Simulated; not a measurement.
## Run report: AlH2Cl3, geometry relaxation

System: AlH2Cl3, SMILES [H][H].Cl[Al](Cl)Cl.
Method: RKS PBE-D4/def2-SVP.

Figures and captions count atoms from 1; the log counts them from 0 in places.

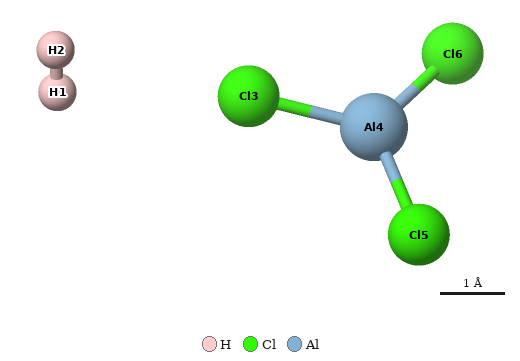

Fig. 1: The input geometry (ball-and-stick view, seen at a tilt; atoms are numbered from 1 in the order of the input). Sticks mark near contacts. Bond lengths as drawn: Al–Cl 2.03 Å and H–H 0.78 Å.

Input file:
```yaml
crystal:
  periodic: [false, false, false]
  atoms:
    - {symbol: H, position_ang: [0.020500, -0.386900, -3.372100]}
    - {symbol: H, position_ang: [-0.064000, 0.342700, -3.627000]}
    - {symbol: Cl, position_ang: [0.395500, -0.010900, -0.241900]}
    - {symbol: Al, position_ang: [-0.003700, 0.031900, 1.747400]}
    - {symbol: Cl, position_ang: [-1.615100, -0.960600, 2.480200]}
    - {symbol: Cl, position_ang: [1.266700, 0.983700, 3.013400]}
basis:
  gaussian: {orbitals: def2-SVP}
hamiltonian: {xc: pbe, dispersion: d4}
relax: {f_tol: 0.03, max_steps: 250}
```

Run on 4 threads of Arm Neoverse V1, 23 GiB of memory available, shared host.

Run as:
```bash
dft run in.yaml --threads 4 --pin off --events-out ev --progress --plain --max-ram 9574MiB
```

Log:
```
Functional definition: PBE
  name "PBE"
  cite "Perdew, Burke & Ernzerhof, Phys. Rev. Lett. 77, 3865 (1996) doi:10.1103/PhysRevLett.77.3865"
  parent pbe
  parameter kappa = 0.804
  parameter beta = 0.06672455060314922
  exchange = pbe_x(kappa = kappa, mu = beta*pi^2/3)
  correlation = pbe_c(beta = beta)
894 factors; their error is unknown
mean field evaluation 1: about -44167.9185 eV, gradient 2.0e1 eV
mean field evaluation 2: about -44167.8453 eV, gradient 2.2e1 eV
mean field evaluation 4: about -44169.0484 eV, gradient 8.6e-1 eV
mean field evaluation 8: about -44168.9937 eV, gradient 3.8e-3 eV
mean field -44168.99366720 eV, -1623.1805784502 hartree, gradient 3.3e-5 eV, S^2 0.000000; 0 other end points of the search recorded, 0 dependent functions left out
the calculation of the forces begins
reference -44168.99370634 eV, -1623.1805798887 hartree; 33, 33 occupied and 49, 49 virtual orbitals, 894 factors
relax step   1: F+E_penalty+E_count = -44169.14999643 eV  Δ(F+E_penalty+E_count) = +0.000e0 eV  max|allowed force component| = 1.278e0 eV/Å  Δτ_max = 0.0000 Å  (21 SCF iters, accepted)
these checks for a lower state are left out or cut short: starts, cluster_reference, orbital_swaps, neighbouring_geometries, increment
894 factors; their error is unknown
mean field evaluation 16: about -44169.1183 eV, gradient 7.9e-2 eV
mean field -44169.11829403 eV, -1623.1851584018 hartree, gradient 7.9e-5 eV, S^2 0.000000; 0 other end points of the search recorded, 0 dependent functions left out
the calculation of the forces begins
reference -44169.11833351 eV, -1623.1851598530 hartree; 33, 33 occupied and 49, 49 virtual orbitals, 894 factors
relax step   2: F+E_penalty+E_count = -44169.26863127 eV  Δ(F+E_penalty+E_count) = -1.186e-1 eV  max|allowed force component| = 1.592e-1 eV/Å  Δτ_max = 0.1007 Å  (22 SCF iters, accepted)
these checks for a lower state are left out or cut short: starts, cluster_reference, orbital_swaps, neighbouring_geometries, increment
894 factors; their error is unknown
mean field -44169.12077304 eV, -1623.1852495040 hartree, gradient 7.0e-5 eV, S^2 0.000000; 0 other end points of the search recorded, 0 dependent functions left out
the calculation of the forces begins
reference -44169.12081264 eV, -1623.1852509593 hartree; 33, 33 occupied and 49, 49 virtual orbitals, 894 factors
relax step   3: F+E_penalty+E_count = -44169.27121314 eV  Δ(F+E_penalty+E_count) = -2.582e-3 eV  max|allowed force component| = 2.552e-2 eV/Å  Δτ_max = 0.0401 Å  (21 SCF iters, accepted)
894 factors; their error is unknown
mean field evaluation 32: about -44169.1208 eV, gradient 8.7e-3 eV
```

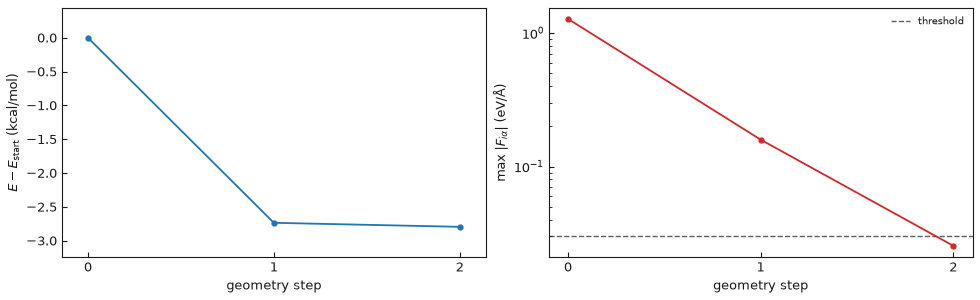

Fig. 2: Progress of the relaxation, step by step (the first geometry is step 0 here and step 1 in the log).

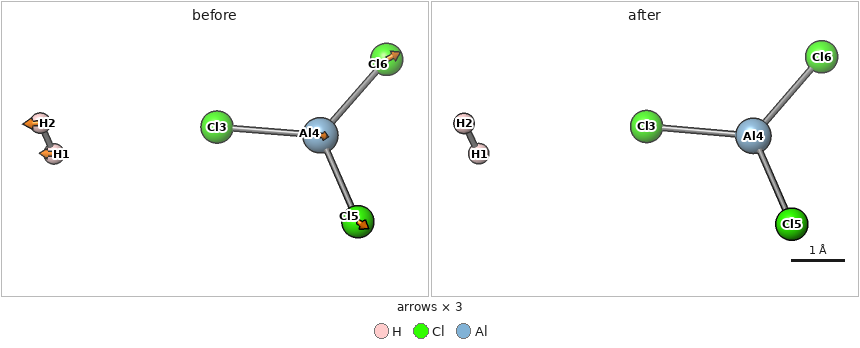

Fig. 3: Before (left) and after (right) the relaxation, at one scale (ball-and-stick view, seen at a tilt). The orange arrows give the displacements, magnified 3 times. The atom that moves furthest after the best rigid fit is H2 (0.12 Å). Largest moves by element: H 0.12 Å, Cl 0.11 Å, Al 0.06 Å. Among the contacts that change: Al4–Cl5 2.029 → 2.094 Å, H1–H2 0.777 → 0.768 Å. After 2 geometry steps the energy has fallen by 2.80 kcal/mol. The largest force component goes from 1.3 to 0.026 eV/Å. (Atoms are counted from 1 in the order of the input.)

```
mean field -44169.12077304 eV, -1623.1852495040 hartree, gradient 7.0e-5 eV, S^2 0.000000; 1 other end points of the search recorded, 0 dependent functions left out
the calculation of the forces begins
reference -44169.12081264 eV, -1623.1852509593 hartree; 33, 33 occupied and 49, 49 virtual orbitals, 894 factors
Total energy: -44169.27125274 eV, -1623.1907795309 hartree
Atom 0 at     0.015514    -0.378266    -3.472524 Å, force    -0.002201     0.005827     0.009826 eV/Å
Atom 1 at    -0.063888     0.334724    -3.747665 Å, force     0.001242    -0.004230    -0.011558 eV/Å
Atom 2 at     0.407911    -0.005920    -0.250466 Å, force    -0.004554    -0.000064     0.025519 eV/Å
Atom 3 at     0.011434     0.010764     1.805453 Å, force     0.001446    -0.001585     0.002878 eV/Å
Atom 4 at    -1.671326    -0.983828     2.555990 Å, force     0.023920     0.014445    -0.009926 eV/Å
Atom 5 at     1.300255     1.022426     3.109211 Å, force    -0.019852    -0.014393    -0.016740 eV/Å
Dipole moment:    -0.000441     0.000872     0.005415 e Å
```

Trajectory as extended XYZ (Å, eV, eV/Å), 3 frames, from step=1 to step=3:
```
6
Properties=species:S:1:pos:R:3:forces:R:3 step=1 energy=-44169.15000
H     0.0205   -0.3869   -3.3721   -0.0360   0.2886  -0.0962
H    -0.0640    0.3427   -3.6270    0.0336  -0.2871   0.0809
Cl    0.3955   -0.0109   -0.2419    0.2383   0.0044  -1.2780
Al   -0.0037    0.0319    1.7474    0.0408  -0.0351   0.0230
Cl   -1.6151   -0.9606    2.4802   -1.0583  -0.6061   0.4694
Cl    1.2667    0.9837    3.0134    0.7817   0.6352   0.8009
6
Properties=species:S:1:pos:R:3:forces:R:3 step=2 energy=-44169.26863
H     0.0173   -0.3804   -3.4444   -0.0011  -0.0086   0.0118
H    -0.0641    0.3363   -3.7076   -0.0005   0.0100  -0.0194
Cl    0.4078   -0.0050   -0.2748   -0.0287  -0.0002   0.1592
Al    0.0114    0.0101    1.7887    0.0004   0.0021   0.0055
Cl   -1.6779   -0.9873    2.5420    0.1333   0.0778  -0.0574
Cl    1.3055    1.0263    3.0960   -0.1034  -0.0812  -0.0997
6
Properties=species:S:1:pos:R:3:forces:R:3 step=3 energy=-44169.27121
H     0.0155   -0.3783   -3.4725   -0.0022   0.0058   0.0098
H    -0.0639    0.3347   -3.7477    0.0012  -0.0042  -0.0116
Cl    0.4079   -0.0059   -0.2505   -0.0046  -0.0001   0.0255
Al    0.0114    0.0108    1.8055    0.0014  -0.0016   0.0029
Cl   -1.6713   -0.9838    2.5560    0.0239   0.0144  -0.0099
Cl    1.3003    1.0224    3.1092   -0.0199  -0.0144  -0.0167
```

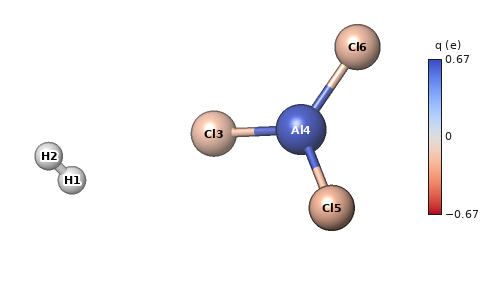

Fig. 4: Mulliken charges, as the colour of each atom (ball-and-stick view, seen at a tilt; atoms are numbered from 1 in the order of the input; Mulliken charges depend strongly on the basis). By element: H 0.00, Cl −0.21 and Al +0.64 e.

Summary:

```tsv
quantity	value
outcome	converged
total energy	−44169.2713 eV
mean-field energy	−44169.1208 eV
dispersion energy	−0.1504 eV
SCF solution under orbital rotations	stable
largest force (length of the vector) at the end	0.030 eV/Å
dipole moment	0.03 D
wall time	2.3 s (CPU time 8 s)
peak memory	0.16 GiB
```
